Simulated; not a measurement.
# Al₂H₂ (triplet): one geometry, many settings

What do other methods and options give for Al₂H₂ (triplet) at this geometry, and how long do they take?

Method: the settings change from run to run; program: unnamed code, Gaussian basis.

18 further runs of the same task are left out: 9 that didn't finish, 9 set aside as unsound or not needed.

**1. The system**

The geometry is a PBE0/def2-TZVP stationary point (not a proven minimum).

4 atoms, charge 0, spin multiplicity 3.

Atoms are counted from 1 here; the program's logs count them from 0.

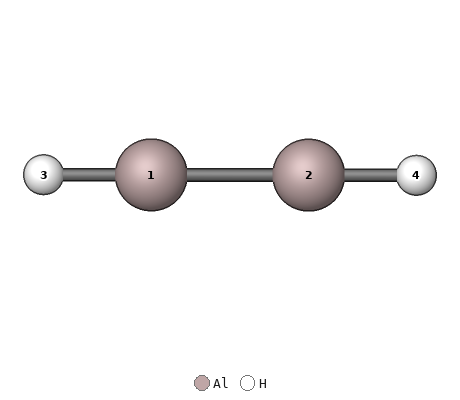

The geometry (aluminium light grey, hydrogen white); atoms are numbered from 1 in the order of the file.

**2. NEVPT2(2,3)/6-31G**

File in.yaml:

```yaml
crystal:
  periodic: [false, false, false]
  atoms:
    - {symbol: Al, position_ang: [0.000000, 0.000000, 1.150006]}
    - {symbol: Al, position_ang: [0.000000, 0.000000, -1.150006]}
    - {symbol: H, position_ang: [0.000000, 0.000000, 2.724549]}
    - {symbol: H, position_ang: [0.000000, 0.000000, -2.724549]}
basis:
  gaussian: {orbitals: 6-31G}
magnetization: {spin_polarized: false, initial_magnetization: 2}
correlation: {method: sc_nevpt2, electrons: all, active_space: {window: {electrons: 2, orbitals: 3}, states: [{multiplicity: 3, weights: [0.5, 0.5]}]}}
output: {forces: true}
```

The run is started by

```
$ dft run in.yaml --threads 1 --pin off --events-out ev --progress --plain --max-ram 2393MiB
```

Standard output:

```text
Functional definition: HF
  name "HF"
  cite "Fock, Z. Phys. 61, 126 (1930) doi:10.1007/BF01340294"
  parent pbe
  exchange = exact_x
  correlation = 0
590 factors; integrals over basis functions are off by at most 1.3e-7 eV
mean field evaluation 1: about -13192.9120 eV, gradient 8.2e0 eV
mean field evaluation 2: about -13192.9257 eV, gradient 8.3e0 eV
mean field evaluation 4: about -13193.5585 eV, gradient 3.8e-1 eV
mean field evaluation 8: about -13193.5605 eV, gradient 2.0e-4 eV
mean field evaluation 16: about -13193.5497 eV, gradient 3.1e-1 eV
mean field -13193.56054169 eV, -484.8544069907 hartree, gradient 2.8e-6 eV, S^2 2.000000; 2 other end points of the search recorded, 0 dependent functions left out
reference -13193.56054169 eV, -484.8544069907 hartree; 15, 13 occupied and 15, 17 virtual orbitals, 590 factors
state -13193.51138743 eV, -484.8526006049 hartree
state -13191.39605137 eV, -484.7748634384 hartree
state -13193.51138743 eV, -484.8526006049 hartree; corrected -13195.38220759 eV, -484.9213519777 hartree
state -13191.39605137 eV, -484.7748634384 hartree; corrected -13193.01132247 eV, -484.8342235565 hartree
the calculation of the forces begins
WARN: the results are in doubt because the forces break the atoms' symmetry
Total energy: -13194.19676503 eV, -484.8777877671 hartree
Atom 0 at     0.000000     0.000000     1.150006 Å, force     0.000068     0.558207     1.879498 eV/Å
Atom 1 at     0.000000     0.000000    -1.150006 Å, force     0.000067     0.558207    -1.879498 eV/Å
Atom 2 at     0.000000     0.000000     2.724549 Å, force    -0.000068    -0.558207     0.776236 eV/Å
Atom 3 at     0.000000     0.000000    -2.724549 Å, force    -0.000067    -0.558207    -0.776236 eV/Å
Dipole moment:    -0.000027    -0.224456    -0.000000 e Å
In doubt: the forces break the atoms' symmetry
```

Wall time 5.5 s (1 thread of Intel Xeon at 2.50GHz, shared host).

From the report: 5 determinants; active occupations (of the averaged states) 1.00, 0.50, 0.50. Mind the lines of doubt at the end of the log.

**3. NEVPT2(4,5)/6-31G**

Edit in.yaml of step 2 so:

```diff
@@ -10,3 +10,4 @@
 magnetization: {spin_polarized: false, initial_magnetization: 2}
-correlation: {method: sc_nevpt2, electrons: all, active_space: {window: {electrons: 2, orbitals: 3}, states: [{multiplicity: 3, weights: [0.5, 0.5]}]}}
+correlation: {method: sc_nevpt2, electrons: outside_noble_gas, active_space: {window: {electrons: 4, orbitals: 5}}}
+accuracy: high
 output: {forces: true}
```

Launched as before.

Standard output (excerpt; [...] marks lines left out):

```text
Functional definition: HF
  name "HF"
  cite "Fock, Z. Phys. 61, 126 (1930) doi:10.1007/BF01340294"
  parent pbe
[...]
623 factors; integrals over basis functions are off by at most 3.4e-9 eV
[...]
mean field -13193.56054174 eV, -484.8544069923 hartree, gradient 3.0e-8 eV, S^2 2.000000; 2 other end points of the search recorded, 0 dependent functions left out
reference -13193.56054174 eV, -484.8544069923 hartree; 15, 13 occupied and 15, 17 virtual orbitals, 623 factors
state -13194.08524476 eV, -484.8736894726 hartree
state -13194.08524476 eV, -484.8736894726 hartree; corrected -13195.24106061 eV, -484.9161649218 hartree
state -13193.91796849 eV, -484.8675421830 hartree
state -13193.91796849 eV, -484.8675421830 hartree; corrected -13195.20685588 eV, -484.9149079212 hartree
state -13194.08524476 eV, -484.8736894726 hartree; corrected -13195.24106061 eV, -484.9161649218 hartree
[...]
WARN: the results are in doubt because the forces break the atoms' symmetry
Total energy: -13195.24106061 eV, -484.9161649218 hartree
Atom 0 at     0.000000     0.000000     1.150006 Å, force    -0.000000     0.000000     0.193495 eV/Å
Atom 1 at     0.000000     0.000000    -1.150006 Å, force     0.000000    -0.000000    -0.444255 eV/Å
Atom 2 at     0.000000     0.000000     2.724549 Å, force     0.000000    -0.000000     0.497812 eV/Å
Atom 3 at     0.000000     0.000000    -2.724549 Å, force    -0.000000     0.000000    -0.247051 eV/Å
Dipole moment:    -0.000000     0.000000    -0.004444 e Å
In doubt: the forces break the atoms' symmetry
```

It took 8 s on 1 thread of Intel Xeon at 2.50GHz, shared host.

From the report: 24 determinants; active occupations 1.96, 1.00, 1.00, 0.03, 0.00. Mind the lines of doubt at the end of the log.

**4. CISD/6-31G**

Edit in.yaml of step 3 so:

```diff
@@ -10,4 +10,3 @@
 magnetization: {spin_polarized: false, initial_magnetization: 2}
-correlation: {method: sc_nevpt2, electrons: outside_noble_gas, active_space: {window: {electrons: 4, orbitals: 5}}}
+correlation: {active_space: {ras: {orbitals: [3, 2, 15], electrons: 8, max_holes: 2, max_particles: 2}, fixed_orbitals: true}}
 accuracy: high
-output: {forces: true}
```

The command is unchanged.

Standard output:

```text
Functional definition: HF
  name "HF"
  cite "Fock, Z. Phys. 61, 126 (1930) doi:10.1007/BF01340294"
  parent pbe
  exchange = exact_x
  correlation = 0
623 factors; integrals over basis functions are off by at most 3.4e-9 eV
mean field evaluation 1: about -13192.9113 eV, gradient 8.2e0 eV
mean field evaluation 2: about -13192.9254 eV, gradient 8.3e0 eV
mean field evaluation 4: about -13193.5585 eV, gradient 3.8e-1 eV
mean field evaluation 8: about -13193.5605 eV, gradient 2.1e-4 eV
mean field evaluation 16: about -13192.5742 eV, gradient 3.4e0 eV
mean field -13193.56054174 eV, -484.8544069923 hartree, gradient 3.0e-8 eV, S^2 2.000000; 2 other end points of the search recorded, 0 dependent functions left out
reference -13193.56054174 eV, -484.8544069923 hartree; 15, 13 occupied and 15, 17 virtual orbitals, 623 factors
state -13195.72957997 eV, -484.9341176771 hartree
Total energy: -13195.72957997 eV, -484.9341176771 hartree
```

Run time: 3.7 s. Hardware: 1 thread of Intel Xeon at 2.50GHz, shared host.

From the report: 2,698 determinants.

**5. CCSDT on ROHF/6-31G**

Edit in.yaml of step 4 so:

```diff
@@ -10,3 +10,3 @@
 magnetization: {spin_polarized: false, initial_magnetization: 2}
-correlation: {active_space: {ras: {orbitals: [3, 2, 15], electrons: 8, max_holes: 2, max_particles: 2}, fixed_orbitals: true}}
-accuracy: high
+correlation: {method: ccsdt, electrons: valence}
+output: {forces: true}
```

Same command.

Standard output (excerpt; [...] marks lines left out):

```text
Functional definition: HF
  name "HF"
  cite "Fock, Z. Phys. 61, 126 (1930) doi:10.1007/BF01340294"
  parent pbe
[...]
590 factors; integrals over basis functions are off by at most 1.3e-7 eV
[...]
mean field -13193.56054169 eV, -484.8544069907 hartree, gradient 2.8e-6 eV, S^2 2.000000; 5 other end points of the search recorded, 0 dependent functions left out
[...]
determinant -13193.56054169 eV, -484.8544069907 hartree, with singles and doubles -13195.84021798 eV, -484.9381835491 hartree
determinant -13191.30131053 eV, -484.7713817770 hartree, with singles and doubles -13193.35956345 eV, -484.8470211763 hartree
determinant -13191.27668491 eV, -484.7704768021 hartree, with singles and doubles -13193.58016294 eV, -484.8551280583 hartree
determinant -13190.34838798 eV, -484.7363625191 hartree, with singles and doubles -13193.14577974 eV, -484.8391647699 hartree
10 core orbitals not correlated: weight in the atoms' cores, before any rotation towards them, 1.000 or more for the frozen orbitals, at most 0.000 for the correlated occupied ones
reference -13193.56054169 eV, -484.8544069907 hartree; 5, 3 occupied and 15, 17 virtual orbitals, 590 factors
second order -1.56194702 eV of doubles, -0.03834790 eV of singles
cycle   1  -2.03173778 eV  change   -4.3e-1 eV  update   7.3e-2
[...]
cycle  14  -2.35323915 eV  change    5.3e-7 eV  update   5.0e-7
[...]
Total energy: -13195.91378085 eV, -484.9408869345 hartree
Atom 0 at     0.000000     0.000000     1.150006 Å, force     0.000000    -0.000000     0.527601 eV/Å
Atom 1 at     0.000000     0.000000    -1.150006 Å, force    -0.000000    -0.000000    -0.527601 eV/Å
Atom 2 at     0.000000     0.000000     2.724549 Å, force    -0.000000     0.000000     0.500249 eV/Å
Atom 3 at     0.000000     0.000000    -2.724549 Å, force    -0.000000     0.000000    -0.500249 eV/Å
Dipole moment:    -0.000000     0.000000    -0.000000 e Å
```

Wall time 17 s (1 thread of Intel Xeon at 2.50GHz, shared host).

From the report: correlation -2.3532 eV; T1 0.024; largest double amplitude 0.11.

**6. NEVPT2(4,5)/6-31G**

Edit in.yaml of step 5 so:

```diff
@@ -10,3 +10,3 @@
 magnetization: {spin_polarized: false, initial_magnetization: 2}
-correlation: {method: ccsdt, electrons: valence}
+correlation: {method: sc_nevpt2, electrons: outside_noble_gas, active_space: {window: {electrons: 4, orbitals: 5}}}
 output: {forces: true}
```

Launched as before.

Standard output (excerpt; [...] marks lines left out):

```text
Functional definition: HF
  name "HF"
  cite "Fock, Z. Phys. 61, 126 (1930) doi:10.1007/BF01340294"
  parent pbe
[...]
340 factors; integrals over basis functions are off by at most 1.3e-4 eV
[...]
mean field -13193.56040240 eV, -484.8544018718 hartree, gradient 2.6e-6 eV, S^2 2.000000; 2 other end points of the search recorded, 0 dependent functions left out
reference -13193.56040240 eV, -484.8544018718 hartree; 15, 13 occupied and 15, 17 virtual orbitals, 340 factors
state -13194.08510095 eV, -484.8736841877 hartree
state -13194.08510095 eV, -484.8736841877 hartree; corrected -13195.24092066 eV, -484.9161597788 hartree
state -13193.91782611 eV, -484.8675369507 hartree
state -13193.91782611 eV, -484.8675369507 hartree; corrected -13195.20671574 eV, -484.9149027711 hartree
state -13194.08510095 eV, -484.8736841877 hartree; corrected -13195.24092066 eV, -484.9161597788 hartree
[...]
WARN: the results are in doubt because the forces break the atoms' symmetry
Total energy: -13195.24092066 eV, -484.9161597788 hartree
Atom 0 at     0.000000     0.000000     1.150006 Å, force    -0.000000    -0.000000     0.193400 eV/Å
Atom 1 at     0.000000     0.000000    -1.150006 Å, force    -0.000000    -0.000000    -0.444173 eV/Å
Atom 2 at     0.000000     0.000000     2.724549 Å, force     0.000000     0.000000     0.497962 eV/Å
Atom 3 at     0.000000     0.000000    -2.724549 Å, force    -0.000000    -0.000000    -0.247189 eV/Å
Dipole moment:     0.000000     0.000000    -0.004444 e Å
In doubt: the forces break the atoms' symmetry
```

Run time: 4.1 s. Hardware: 1 thread of Intel Xeon at 2.50GHz, shared host.

From the report: 24 determinants; active occupations 1.96, 1.00, 1.00, 0.03, 0.00. The program marks this result as in doubt; its last lines say why.

(Part 1 of 2 ends here.)
